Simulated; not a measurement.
# Zone-centre vibrations of MgO

MgO in the hexagonal space group P6₃/mmc, a = 3.492 Å and c = 4.194 Å. The modes were computed with PBEsol by linear response (a plane-wave cutoff of 1143 eV and 9 × 9 × 6 k-points). Each line is drawn with a width of 6 cm⁻¹, chosen for the plot; the lines are those of transverse modes, and the longitudinal ones of polar modes lie higher.

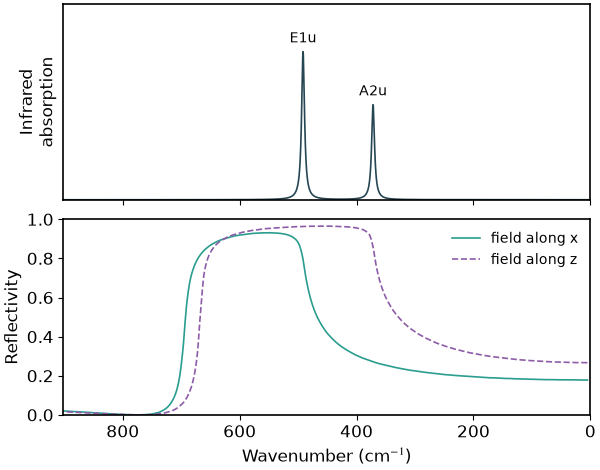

Of the 12 modes at the zone centre three are acoustic. The other 9 lie at six frequencies. In the infrared spectrum the E1u mode at 491.5 cm⁻¹ is the strongest. With the field along x more than 80 % of the light is reflected from about 490 to 670 cm⁻¹: the reststrahlen band. The reflectivity treats each mode as an oscillator whose damping is assumed to be 2 % of its frequency.

| frequency (cm⁻¹) | modes | infrared (strongest = 100) |
| --- | --- | --- |
| 288.9 | 2 | 0 |
| 371.7 | 1 | 64 |
| 406.2 | 1 | 0 |
| 491.5 | 2 | 100 |
| 499.8 | 2 | 0 |
| 532.2 | 1 | 0 |

This is not the usual form of MgO, which has the space group Fm3̄m.

Cost of the run (DFPT phonons, PBEsol, MgO, 4 atoms, k-mesh 9×9×6, cutoff 1142.9 eV): 95 s of wall time on 4 threads of Arm Neoverse V1, shared host.
